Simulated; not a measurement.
# HgSbS: from a guess to a relaxed structure, part 2 of 3

Where does this trial cell of HgSbS go when cell and atoms are let free?

DFT PBE, scalar-relativistic, plane waves, PAW. The steps go on from the part before.

## Step 3: A loose first relaxation

input.yaml

```yaml
crystal:
  lattice:
    - [4.44473213, 0.0, 0.0]
    - [-2.22236606, 3.84925094, 0.0]
    - [0.0, 0.0, 4.30313299]
  atoms:
    - { symbol: Hg, position: [0.0, 0.0, 0.5] }
    - { symbol: Sb, position: [0.66666667, 0.33333333, 0.0] }
    - { symbol: S, position: [0.33333333, 0.66666667, 0.0] }
basis:
  ecutwfc: 420
kpoints:
  mp_grid: { grid: [6, 6, 4] }
hamiltonian:
  xc: pbe
scf:
  occupations: { method: gaussian, width: 0.1 }
  lower_state_search: "off"
output:
  forces: true
  stress: true
  eigenvalues: true
relax:
  adjacent_minimum: "off"
  f_tol: 0.04
  max_steps: 70
  cell: { stress_tol: 0.4 }
```

Started as:

```console
> dft run input.yaml --threads 1 --pin off --max-ram 2560MiB --backend cpu --events-out ev --progress --plain --runs-dir out
```

What it wrote:

```text
Warning: RAYON_NUM_THREADS=1 ignored (pool sized by the plan → 1); use --threads N
Engine: dft, aarch64-unknown-linux-gnu
Pseudopotentials: kind: paw
Pseudopotential: Hg, paw, valence charge 20, recommended cutoff 420 eV (normal), Hg.paw
Pseudopotential: Sb, paw, valence charge 15, recommended cutoff 420 eV (normal), Sb.paw
Pseudopotential: S, paw, valence charge 6, recommended cutoff 420 eV (normal), S.paw
Functional definition: PBE
  parameter kappa = 0.804
  parameter beta = 0.06672455060314922
  exchange = pbe_x(kappa = kappa, mu = beta*pi^2/3)
  correlation = pbe_c(beta = beta)
Crystal: 3 atoms, lattice volume = 73.622 Å³
Basis set: ecut = 420 eV, 1461 PW (Γ), exchange–correlation on 60×60×60 points (8 copies of the dense FFT grid, shifted against one another)
Bands: 25, of which v1, the nominal top of the filled ones, is band 21 counted from 1 (20 counted from 0)
Symmetry: 12 space group operations
Space group: P-6m2 (ITA 187), of the structure as read, at distance tolerance 4.2e-5 Å
k-points: 21 of 144 (time reversal used)
Non-local potential: Hg, projectors of the file, l = 0: 3, l = 1: 2, l = 2: 2, l = 3: 1
Non-local potential: Sb, projectors of the file, l = 0: 2, l = 1: 2, l = 2: 2, l = 3: 2
Non-local potential: S, projectors of the file, l = 0: 2, l = 1: 2, l = 2: 2
PAW form: soft (Blöchl's): semilocal exchange-correlation on the pseudo side does not see the compensation charge
PAW one-centre angular grid: Hg, 590 points (default); XC on 64 Gauss nodes
PAW one-centre angular grid: Sb, 590 points (default); XC on 64 Gauss nodes
PAW one-centre angular grid: S, 110 points (default); XC on 64 Gauss nodes
Initial density: superposition of atomic densities (neutral atoms: chi_scale 0, normalization atom), corrected by the library's trained network
Initial wavefunctions: pseudopotential atomic-orbital guess
Functional: x = pbe(κ = 0.804, μ = 0.2195149727645171), c = pbe(β = 0.06672455060314922)
SCF iter   1: F=—  HF=-21199.150622 eV  |F-HF|=—  |Δ(HF+E_count)|=         —  Δρ=2.61e-3  dr2=9.30e-3  ethr=1.77e-3  ⟨swp⟩=6.5  Hψ=2361  notcnv=0
preconditioner: auto → Resta (q_TF=auto, 2.475 Å⁻¹)  ε∞=6.0  [insulator: Δε(μ)=0.126 eV  Ē_g=9.245 eV  σ=0.100 eV  W_gap=0.53  n_scr=20 (ndim 8)  ℏωp=20.8 eV  f_vac=0.003  D(μ)=1.12/eV (n_scr^D=8)  ε∞_Penn≈6.0]
SCF iter   2: F=—  HF=-21199.148948 eV  |F-HF|=—  |Δ(HF+E_count)|=   1.67e-3  Δρ=1.48e-3  dr2=3.24e-3  ethr=2.27e-5  ⟨swp⟩=2.0  Hψ=845  notcnv=0
SCF iter   3: F=—  HF=-21199.148293 eV  |F-HF|=—  |Δ(HF+E_count)|=   6.55e-4  Δρ=2.87e-4  dr2=1.05e-4  ethr=7.91e-6  ⟨swp⟩=2.0  Hψ=738  notcnv=0
SCF iter   4: F=—  HF=-21199.148288 eV  |F-HF|=—  |Δ(HF+E_count)|=   4.64e-6  Δρ=8.99e-5  dr2=9.82e-6  ethr=2.57e-7  ⟨swp⟩=2.0  Hψ=763  notcnv=0
SCF iter   5: F=—  HF=-21199.148328 eV  |F-HF|=—  |Δ(HF+E_count)|=   3.92e-5  Δρ=2.96e-5  dr2=8.64e-7  ethr=2.40e-8  ⟨swp⟩=2.0  Hψ=709  notcnv=0
SCF iter   6: F=-21199.148328 eV  HF=-21199.148328 eV  |F-HF|=2.43e-8  |Δ(HF+E_count)|=   3.45e-7  Δρ=1.02e-5  dr2=9.10e-8  ethr=2.44e-10  ⟨swp⟩=7.3  Hψ=2480  notcnv=0
SCF 1 converged in 6 iterations: F = -21199.148328 eV  dr2 = 9.10e-8
relax step   1: F+E_penalty+E_count = -21199.14832798 eV  Δ(F+E_penalty+E_count) = +0.000e0 eV  max|allowed force component| = 3.331e-16 eV/Å  Δτ_max = 0.0000 Å  P = +7.210 GPa  Ω = 73.622 Å³  (6 SCF iters, dr2 threshold 1.00e-7 eV, accepted)
Crystal: 3 atoms, lattice volume = 80.652 Å³
Basis set: ecut = 420 eV, 1605 PW (Γ), exchange–correlation on 60×60×60 points (8 copies of the dense FFT grid, shifted against one another)
Initial density: handed on by an earlier stage of this run
Initial wavefunctions: those handed on with the density
iter 1 solved again at ethr=3.19e-5 eV; its pass at ethr=3.10e-3 eV (dr2=1.31e-2 eV) is discarded
SCF iter   1: F=—  HF=-21199.394446 eV  |F-HF|=—  |Δ(HF+E_count)|=         —  Δρ=3.11e-3  dr2=1.32e-2  ethr=3.19e-5  ⟨swp⟩=1.2  Hψ=3222  notcnv=0
preconditioner: auto → LDOS  [metal: Δε(μ)=0.028 eV  Ē_g=8.789 eV  σ=0.100 eV  W_gap=0.15  n_scr=20 (ndim 8)  ℏωp=19.8 eV  f_vac=0.011  D(μ)=1.52/eV (n_scr^D=8)  β→1.0]
SCF iter   2: F=—  HF=-21199.391617 eV  |F-HF|=—  |Δ(HF+E_count)|=   2.83e-3  Δρ=1.69e-3  dr2=2.23e-3  ethr=3.19e-5  ⟨swp⟩=2.0  Hψ=769  notcnv=0
preconditioner: auto → Kerker (q_TF=auto, 2.437 Å⁻¹)  [metal: Δε(μ)=0.070 eV  Ē_g=8.745 eV  σ=0.100 eV  W_gap=0.38  n_scr=20 (ndim 8)  ℏωp=19.8 eV  f_vac=0.009  D(μ)=1.58/eV (n_scr^D=8)  β→0.5]
SCF iter   3: F=—  HF=-21199.391071 eV  |F-HF|=—  |Δ(HF+E_count)|=   5.46e-4  Δρ=4.52e-4  dr2=3.31e-4  ethr=5.44e-6  ⟨swp⟩=2.0  Hψ=775  notcnv=0
SCF iter   4: F=—  HF=-21199.391038 eV  |F-HF|=—  |Δ(HF+E_count)|=   3.30e-5  Δρ=1.52e-4  dr2=3.37e-5  ethr=8.07e-7  ⟨swp⟩=1.9  Hψ=603  notcnv=0
SCF iter   5: F=—  HF=-21199.391170 eV  |F-HF|=—  |Δ(HF+E_count)|=   1.31e-4  Δρ=4.16e-5  dr2=2.74e-6  ethr=8.22e-8  ⟨swp⟩=2.0  Hψ=745  notcnv=0
SCF iter   6: F=—  HF=-21199.391170 eV  |F-HF|=—  |Δ(HF+E_count)|=   8.24e-7  Δρ=1.35e-5  dr2=3.25e-7  ethr=6.68e-9  ⟨swp⟩=2.0  Hψ=751  notcnv=0
SCF iter   7: F=-21199.391170 eV  HF=-21199.391170 eV  |F-HF|=5.35e-9  |Δ(HF+E_count)|=   5.19e-8  Δρ=4.28e-6  dr2=2.46e-8  ethr=7.32e-10  ⟨swp⟩=5.4  Hψ=2106  notcnv=0
SCF 2 converged in 7 iterations: F = -21199.391170 eV  dr2 = 2.46e-8
relax step   2: F+E_penalty+E_count = -21199.39117047 eV  Δ(F+E_penalty+E_count) = -2.428e-1 eV  max|allowed force component| = 2.236e-16 eV/Å  Δτ_max = 0.0000 Å  P = +0.460 GPa  Ω = 80.652 Å³  energy of the carried Pulay correction = -1.573e-3 eV  (7 SCF iters, dr2 threshold 3.00e-7 eV, accepted)
Crystal: 3 atoms, lattice volume = 80.611 Å³
Basis set: ecut = 420 eV, 1569 PW (Γ), exchange–correlation on 60×60×60 points (8 copies of the dense FFT grid, shifted against one another)
iter 1 solved again at ethr=1.48e-6 eV; its pass at ethr=3.10e-3 eV (dr2=6.05e-4 eV) is discarded
SCF iter   1: F=—  HF=-21199.409393 eV  |F-HF|=—  |Δ(HF+E_count)|=         —  Δρ=7.95e-4  dr2=6.21e-4  ethr=1.48e-6  ⟨swp⟩=1.5  Hψ=3274  notcnv=0
preconditioner: auto → Kerker (q_TF=auto, 2.438 Å⁻¹)  [metal: Δε(μ)=0.119 eV  Ē_g=8.723 eV  σ=0.100 eV  W_gap=0.46  n_scr=20 (ndim 8)  ℏωp=19.8 eV  f_vac=0.004  D(μ)=1.24/eV (n_scr^D=8)]
SCF iter   2: F=—  HF=-21199.409316 eV  |F-HF|=—  |Δ(HF+E_count)|=   7.71e-5  Δρ=4.56e-4  dr2=2.19e-4  ethr=1.48e-6  ⟨swp⟩=1.3  Hψ=534  notcnv=0
SCF iter   3: F=—  HF=-21199.409419 eV  |F-HF|=—  |Δ(HF+E_count)|=   1.03e-4  Δρ=1.37e-4  dr2=2.67e-5  ethr=5.34e-7  ⟨swp⟩=2.2  Hψ=752  notcnv=0
SCF iter   4: F=—  HF=-21199.409421 eV  |F-HF|=—  |Δ(HF+E_count)|=   2.82e-6  Δρ=4.23e-5  dr2=2.24e-6  ethr=6.51e-8  ⟨swp⟩=2.0  Hψ=766  notcnv=0
SCF iter   5: F=-21199.409423 eV  HF=-21199.409423 eV  |F-HF|=2.46e-7  |Δ(HF+E_count)|=   1.83e-6  Δρ=1.40e-5  dr2=2.49e-7  ethr=7.32e-10  ⟨swp⟩=4.5  Hψ=2270  notcnv=0
SCF 3 converged in 5 iterations: F = -21199.409423 eV  dr2 = 2.49e-7
relax step   3: F+E_penalty+E_count = -21199.40942346 eV  Δ(F+E_penalty+E_count) = -1.825e-2 eV  max|allowed force component| = 1.149e-15 eV/Å  Δτ_max = 0.0000 Å  P = -0.327 GPa  Ω = 80.611 Å³  energy of the carried Pulay correction = -1.571e-3 eV  (5 SCF iters, dr2 threshold 3.00e-7 eV, accepted)
Crystal: 3 atoms, lattice volume = 78.556 Å³
Basis set: ecut = 420 eV, 1531 PW (Γ), exchange–correlation on 60×60×60 points (8 copies of the dense FFT grid, shifted against one another)
iter 1 solved again at ethr=6.38e-6 eV; its pass at ethr=3.10e-3 eV (dr2=2.62e-3 eV) is discarded
SCF iter   1: F=—  HF=-21199.429867 eV  |F-HF|=—  |Δ(HF+E_count)|=         —  Δρ=1.63e-3  dr2=2.67e-3  ethr=6.38e-6  ⟨swp⟩=2.5  Hψ=3325  notcnv=0
preconditioner: auto → Resta (q_TF=auto, 2.448 Å⁻¹)  ε∞=6.3  [insulator: Δε(μ)=0.157 eV  Ē_g=8.760 eV  σ=0.100 eV  W_gap=0.70  n_scr=20 (ndim 8)  ℏωp=20.1 eV  f_vac=0.000  D(μ)=0.74/eV (n_scr^D=0)  ε∞_Penn≈6.3]
SCF iter   2: F=—  HF=-21199.429498 eV  |F-HF|=—  |Δ(HF+E_count)|=   3.69e-4  Δρ=9.16e-4  dr2=8.68e-4  ethr=6.38e-6  ⟨swp⟩=1.1  Hψ=538  notcnv=0
SCF iter   3: F=—  HF=-21199.429391 eV  |F-HF|=—  |Δ(HF+E_count)|=   1.07e-4  Δρ=1.90e-4  dr2=4.45e-5  ethr=2.12e-6  ⟨swp⟩=2.0  Hψ=765  notcnv=0
SCF iter   4: F=—  HF=-21199.429550 eV  |F-HF|=—  |Δ(HF+E_count)|=   1.58e-4  Δρ=7.01e-5  dr2=3.85e-6  ethr=1.09e-7  ⟨swp⟩=2.0  Hψ=752  notcnv=0
iter 5 did not close the SCF: its close was put off for the readings that it lacked (scf_convergence_deferred on its scf_iter line)
SCF iter   5: F=-21199.429553 eV  HF=-21199.429553 eV  |F-HF|=1.89e-7  |Δ(HF+E_count)|=   3.02e-6  Δρ=1.51e-5  dr2=1.71e-7  ethr=9.39e-9  ⟨swp⟩=2.0  Hψ=771  notcnv=0
SCF iter   6: F=-21199.429553 eV  HF=-21199.429553 eV  |F-HF|=5.13e-9  |Δ(HF+E_count)|=   2.32e-7  Δρ=3.42e-6  dr2=1.29e-8  ethr=4.17e-10  ⟨swp⟩=2.4  Hψ=1917  notcnv=0
SCF 4 converged in 6 iterations: F = -21199.429553 eV  dr2 = 1.29e-8
relax step   4: F+E_penalty+E_count = -21199.42955298 eV  Δ(F+E_penalty+E_count) = -2.013e-2 eV  max|allowed force component| = 5.937e-16 eV/Å  Δτ_max = 0.0000 Å  P = -0.825 GPa  Ω = 78.556 Å³  energy of the carried Pulay correction = -1.144e-3 eV  (6 SCF iters, dr2 threshold 3.00e-7 eV, accepted)
Crystal: 3 atoms, lattice volume = 76.952 Å³
Basis set: ecut = 420 eV, 1495 PW (Γ), exchange–correlation on 60×60×60 points (8 copies of the dense FFT grid, shifted against one another)
iter 1 solved again at ethr=8.70e-7 eV; its pass at ethr=3.10e-3 eV (dr2=3.57e-4 eV) is discarded
SCF iter   1: F=—  HF=-21199.434292 eV  |F-HF|=—  |Δ(HF+E_count)|=         —  Δρ=4.74e-4  dr2=3.54e-4  ethr=8.70e-7  ⟨swp⟩=2.1  Hψ=3077  notcnv=0
preconditioner: auto → Resta (q_TF=auto, 2.457 Å⁻¹)  ε∞=6.3  [insulator: Δε(μ)=0.133 eV  Ē_g=8.849 eV  σ=0.100 eV  W_gap=0.64  n_scr=20 (ndim 8)  ℏωp=20.3 eV  f_vac=0.000  D(μ)=0.80/eV (n_scr^D=0)  ε∞_Penn≈6.3]
SCF iter   2: F=—  HF=-21199.434222 eV  |F-HF|=—  |Δ(HF+E_count)|=   6.97e-5  Δρ=2.13e-4  dr2=8.78e-5  ethr=8.65e-7  ⟨swp⟩=2.1  Hψ=618  notcnv=0
SCF iter   3: F=—  HF=-21199.434333 eV  |F-HF|=—  |Δ(HF+E_count)|=   1.11e-4  Δρ=6.31e-5  dr2=7.59e-6  ethr=2.14e-7  ⟨swp⟩=2.1  Hψ=632  notcnv=0
iter 4 did not close the SCF: its close was put off for the readings that it lacked (scf_convergence_deferred on its scf_iter line)
SCF iter   4: F=-21199.434332 eV  HF=-21199.434332 eV  |F-HF|=1.94e-8  |Δ(HF+E_count)|=   1.50e-6  Δρ=1.60e-5  dr2=1.94e-7  ethr=1.85e-8  ⟨swp⟩=2.0  Hψ=674  notcnv=0
iter 5 did not close the SCF: its close was put off for the readings that it lacked (scf_convergence_deferred on its scf_iter line)
SCF iter   5: F=-21199.434332 eV  HF=-21199.434332 eV  |F-HF|=3.09e-10  |Δ(HF+E_count)|=   2.58e-8  Δρ=3.87e-6  dr2=1.01e-8  ethr=4.73e-10  ⟨swp⟩=2.2  Hψ=822  notcnv=0
SCF iter   6: F=-21199.434332 eV  HF=-21199.434332 eV  |F-HF|=5.82e-11  |Δ(HF+E_count)|=   3.22e-9  Δρ=6.82e-7  dr2=4.37e-10  ethr=2.45e-11  ⟨swp⟩=2.2  Hψ=1805  notcnv=0
SCF 5 converged in 6 iterations: F = -21199.434332 eV  dr2 = 4.37e-10
relax step   5: F+E_penalty+E_count = -21199.43433192 eV  Δ(F+E_penalty+E_count) = -4.779e-3 eV  max|allowed force component| = 3.531e-16 eV/Å  Δτ_max = 0.0000 Å  P = -0.064 GPa  Ω = 76.952 Å³  energy of the carried Pulay correction = -7.924e-4 eV  (6 SCF iters, dr2 threshold 3.00e-7 eV, accepted)
Basis set: ecut = 420 eV, 1495 PW (Γ), exchange–correlation on 64×64×54 points (8 copies of the dense FFT grid, shifted against one another)
Initial wavefunctions: pseudopotential atomic-orbital guess (no wavefunctions were taken with the density)
iter 1 solved again at ethr=6.49e-8 eV; its pass at ethr=3.10e-3 eV (dr2=2.66e-5 eV) is discarded
SCF iter   1: F=—  HF=-21199.434352 eV  |F-HF|=—  |Δ(HF+E_count)|=         —  Δρ=2.91e-4  dr2=2.69e-6  ethr=6.49e-8  ⟨swp⟩=3.7  Hψ=3758  notcnv=0
preconditioner: auto → Resta (q_TF=auto, 2.457 Å⁻¹)  ε∞=6.3  [insulator: Δε(μ)=0.135 eV  Ē_g=8.858 eV  σ=0.100 eV  W_gap=0.65  n_scr=20 (ndim 8)  ℏωp=20.3 eV  f_vac=0.000  D(μ)=0.79/eV (n_scr^D=0)  ε∞_Penn≈6.3]
SCF iter   2: F=—  HF=-21199.434897 eV  |F-HF|=—  |Δ(HF+E_count)|=   5.45e-4  Δρ=1.48e-4  dr2=7.04e-7  ethr=6.57e-9  ⟨swp⟩=2.2  Hψ=697  notcnv=0
SCF iter   3: F=—  HF=-21199.435069 eV  |F-HF|=—  |Δ(HF+E_count)|=   1.72e-4  Δρ=2.60e-6  dr2=1.48e-9  ethr=4.68e-12  ⟨swp⟩=5.2  Hψ=2844  notcnv=0
iter 4 did not close the SCF: its close was put off for the readings that it lacked (scf_convergence_deferred on its scf_iter line)
SCF iter   4: F=-21199.435069 eV  HF=-21199.435069 eV  |F-HF|=6.04e-10  |Δ(HF+E_count)|=   5.09e-9  Δρ=6.47e-7  dr2=2.21e-10  ethr=3.61e-12  ⟨swp⟩=2.0  Hψ=752  notcnv=0
iter 5 did not close the SCF: its close was put off for the readings that it lacked (scf_convergence_deferred on its scf_iter line)
SCF iter   5: F=-21199.435069 eV  HF=-21199.435069 eV  |F-HF|=1.09e-11  |Δ(HF+E_count)|=  6.33e-10  Δρ=1.16e-7  dr2=2.35e-11  ethr=1.00e-12  ⟨swp⟩=2.0  Hψ=684  notcnv=0
SCF iter   6: F=-21199.435069 eV  HF=-21199.435069 eV  |F-HF|=3.64e-12  |Δ(HF+E_count)|=  7.28e-12  Δρ=3.12e-8  dr2=7.75e-13  ethr=1.00e-12  ⟨swp⟩=2.1  Hψ=1362  notcnv=0
SCF 6 converged in 6 iterations: F = -21199.435069 eV  dr2 = 7.75e-13
relax step   6: F+E_penalty+E_count = -21199.43506919 eV  Δ(F+E_penalty+E_count) = -7.373e-4 eV  max|allowed force component| = 3.971e-16 eV/Å  Δτ_max = 0.0000 Å  P = -0.064 GPa  Ω = 76.952 Å³  stress off target by 1.89e-1 GPa  SCF on the basis re-selected at this cell (its energy is not comparable with the rows above)  (6 SCF iters)
basis re-selected at this cell: Δ(F+E_penalty+E_count) = -7.373e-4 eV, ΔP = -0.001 GPa vs the last step (what re-selecting the basis moved, of the pressure what is left beyond the Pulay correction that the steps carried, after the strain that the cell walked since its last selection, with what the two solves' SCF thresholds leave and, on support functions, any second-order correction that the steps lacked; it is no measure of the basis error at this ecutwfc). The dense FFT grid was sized anew with the basis: this SCF ran on 32×32×27 points, the steps before it on 30×30×30, so part of this shift can come from that change (see relax.cell in the input reference). This SCF's stress stands 1.89e-1 GPa from its target on what of the cell is left free (relax.cell.stress_tol is 4.00e-1 GPa) and its largest allowed force component is 3.97e-16 eV/Å (relax.f_tol is 4.00e-2 eV/Å): within both
SCF converged after 6 iterations
Free energy (F): -21199.435069 eV
Harris-Foulkes:  -21199.435069 eV  (|F-HF|=3.64e-12)
Internal energy: -21199.431114 eV  (E = F + TS)
E sigma→0 (E₀):  -21199.433092 eV
Entropy (-TS):   -0.003955 eV (-1.318 meV/atom)
Fermi energy:    9.676036 eV
--- Per-component energies (eV) ---
  E_band       = -633.359144
  E_kinetic    = 915.486538
  E_local      = -4744.378368  (includes V_loc(G=0)·N_el)
  E_nonlocal   = 462.506123
  E_hartree    = 2058.976472
  E_xc         = -454.924641
  E_vxc        = -444.382992  (∫ρ·V_xc dr)
  E_paw        = -15119.467435  (= ΣΔE_a)
  E_vpaw       = -940.544339  (= ΣTr[D̂ρ^β])
  E_aug_tail   = 0.000936  (compensation charges beyond the density's cutoff)
  E_ewald      = -4317.630740
  E_smearing   = -0.003955  (= −TS)
  E_closure    = 0.000000  (closes the sum)
  Σ components = -21199.435069   (vs F -21199.435069, Δ=0.00e0)
--- Forces (eV/Å), atoms counted from 1 ---
  atom   1  Hg    -0.00000000    -0.00000000    -0.00000000
  atom   2  Sb    -0.00000000     0.00000000     0.00000000
  atom   3  S      0.00000000    -0.00000000    -0.00000000
  max |Σ_I F_I| component: 1.67e-16 eV/Å
--- Stress (GPa, compression-positive) ---
       -0.002344       0.000000       0.000000
        0.000000      -0.002344       0.000000
        0.000000       0.000000      -0.188733
  P = ⅓ Tr σ = -0.0645 GPa (-0.645 kbar)
--- Band table (eV; the first three rows and the last of 21) ---
  k-point 0: bands = ["-104.5142", "-52.9959", "-52.9462", "-52.9462", "-19.9549", "-19.9549", "-19.8578", "-19.8578", "-19.8370", "-3.8966", "1.7642", "3.3328", "3.3335", "3.3335", "3.5983", "3.5983", "6.1748", "6.1748", "7.4234", "7.6275", "9.3177", "9.3177", "11.8203", "14.9210", "18.0543"]
  k-point 1: bands = ["-104.5142", "-52.9963", "-52.9462", "-52.9462", "-19.9548", "-19.9548", "-19.8592", "-19.8592", "-19.8315", "-3.7199", "2.0225", "3.4443", "3.4509", "3.4509", "3.4600", "3.4600", "5.2256", "6.1088", "6.1088", "9.3238", "9.9967", "9.9967", "10.8164", "15.3786", "16.1589"]
  k-point 2: bands = ["-104.5142", "-52.9967", "-52.9462", "-52.9462", "-19.9547", "-19.9547", "-19.8606", "-19.8606", "-19.8261", "-3.5245", "2.4755", "3.2493", "3.3343", "3.3343", "3.5796", "3.5796", "4.2918", "6.0277", "6.0277", "9.2576", "10.9866", "10.9866", "11.6686", "12.7133", "14.4415"]
  k-point 20: bands = ["-104.5142", "-52.9967", "-52.9462", "-52.9462", "-19.9547", "-19.9533", "-19.8610", "-19.8610", "-19.8245", "-2.8307", "0.0888", "3.5051", "3.5089", "3.5652", "3.7480", "3.8642", "4.4266", "6.6918", "6.9481", "7.0713", "8.9807", "10.8582", "12.0734", "14.7790", "14.9676"]
--- Relaxed structure (5 steps of the walk, 5 accepted, 1 SCFs on fresh bases) ---
  F+E_penalty+E_count = -21199.43506919 eV   max|allowed force component| = 3.971e-16 eV/Å   (the final SCF, on the basis selected at the relaxed cell)
  cell:  # Å, volume = 76.9519 Å³
    - [4.747746299423399, -3.08355214841266e-9, 1.2957702915752804e-18]
    - [-2.373873147041265, 4.111668907566, -6.478851450588138e-19]
    - [1.2544899724697249e-18, 3.130848698640207e-33, 3.941975523091352]
  atoms:
    - { symbol: Hg, position: [-7.222237291452134e-35, 5.336948163859654e-34, 0.5000000000000001] }
    - { symbol: Sb, position: [0.6666666666666666, 0.33333333333333326, -6.018531076210112e-34] }
    - { symbol: S, position: [0.3333333333333333, 0.6666666666666666, 1.0001522979137756e-33] }
```

Run time: 21 s. Hardware: 1 thread of Arm Neoverse V2, shared host; peak memory 0.37 GiB.

Relaxation path:

| step | energy from step 1 (eV/cell) | largest force component (eV/Å) | pressure (GPa) | volume (Å³) |
| --- | --- | --- | --- | --- |
| 1 | 0.0000 | 0.0000 | 7.21 | 73.62 |
| 2 | -0.2428 | 0.0000 | 0.46 | 80.65 |
| 3 | -0.2611 | 0.0000 | -0.33 | 80.61 |
| 4 | -0.2812 | 0.0000 | -0.83 | 78.56 |
| 5 | -0.2860 | 0.0000 | -0.06 | 76.95 |
| 6 | -0.2867 | 0.0000 | -0.06 | 76.95 |

Step 1 is the start. Step 6 repeats the geometry before it on a plane-wave basis chosen anew for that cell, so its energy need not be comparable with the rows above.

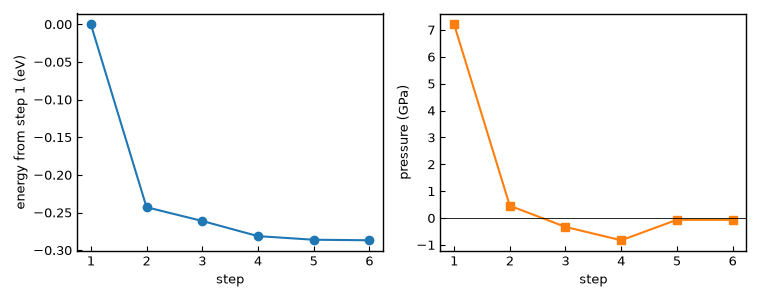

Energy and pressure along the relaxation.

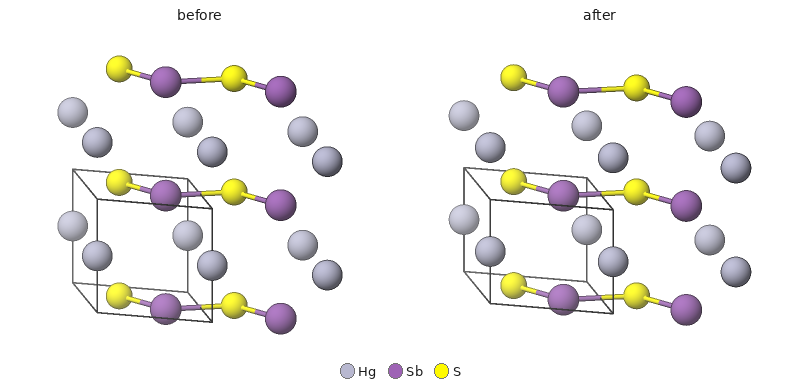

Before and after, at one scale.

|  | before | after | change |
| --- | --- | --- | --- |
| a (Å) | 4.445 | 4.748 | +6.8 % |
| b (Å) | 4.445 | 4.748 | +6.8 % |
| c (Å) | 4.303 | 3.942 | -8.4 % |
| volume (Å³/atom) | 24.54 | 25.65 | +4.5 % |
| shortest distance (Å) | 2.566 | 2.741 | +6.8 % |
| space group (0.01 Å) | P-6m2 | P-6m2 | same |

Forces and stress were held to the start's 12 operations: a distortion of lower symmetry was not tested.

(Continued in part 3 of 3.)
